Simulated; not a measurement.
MnZn26S27 (charge +1): field-gradient calculation (part 4 of 4)

MnZn26S27 (defect cell, 54 atoms in the cell, total charge +1); DFT, PBE, dispersion d3bjatm, plane waves, PAW, spin-polarised; cutoff 420 eV, 2×2×2 k-mesh, cold smearing of 0.1 eV, collinear spins. The structure derives from an entry of the Crystallography Open Database.

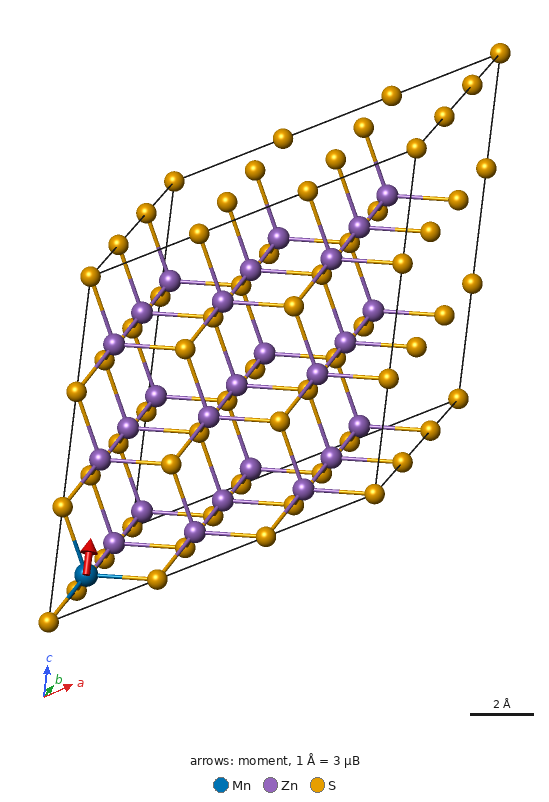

*Magnetic moments of the sites as red arrows (ball-and-stick view of the cell of the calculation, seen slightly off an axis); small moments hardly show. The run is collinear, so the axis drawn is arbitrary.*

Site moments: Mn1 (3.67 μB). They are counted near the atoms and needn't add up to the moment of the cell. Atoms are counted from 1 in the order of the input.

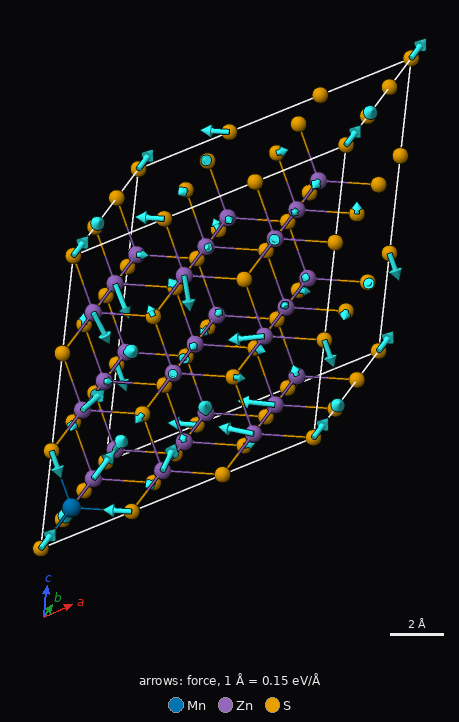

*Forces on the atoms as teal arrows (ball-and-stick view of the cell of the calculation, seen slightly off an axis).*

The largest act on Zn2, Zn3, Zn4, Zn6, Zn7, Zn8 and 6 more (0.22 eV/Å); S28, S29, S31, S37 (0.18 eV/Å); S32, S33, S35, S38, S39, S40 and 6 more (0.08 eV/Å); Zn9, Zn21, Zn25, Zn27 (0.08 eV/Å). Atoms are counted from 1 in the order of the input and aren't labelled in the picture. The geometry is not a stationary point of this energy.

**Summary**

```json
{"quantity": "outcome", "value": "converged"}
{"quantity": "electrons treated", "value": "488"}
{"quantity": "free energy", "value": "−114614.5832 eV"}
{"quantity": "Fermi energy", "value": "5.873 eV"}
{"quantity": "net moment of the cell", "value": "3.99 μB"}
{"quantity": "integrated absolute moment", "value": "4.83 μB"}
{"quantity": "pressure", "value": "−0.89 GPa"}
{"quantity": "field gradient V_zz (10²¹ V/m²)", "value": "Mn 0.0000, Zn 0.94, Zn 0.94, Zn 0.94, Zn −0.19, Zn 0.94, Zn 0.94, Zn 0.94 (the first 8 of 54 sites)"}
{"quantity": "largest force (length of the vector)", "value": "0.224 eV/Å"}
{"quantity": "hardware", "value": "4 threads of Arm Neoverse V1, 24 GiB of memory available, shared host"}
{"quantity": "wall time", "value": "2.4 min (CPU time 9.4 min)"}
{"quantity": "peak memory", "value": "5.9 GiB"}
```

Settings noted for this run: scf.occupations.method = "cold", scf.occupations.width = 0.1, hamiltonian.dispersion = "d3bjatm". Warnings of the run: no lower state was ruled out. The cell is charged and computed with a neutralising background, so its energy and pressure depend on the cell and aren't those of a real crystal.
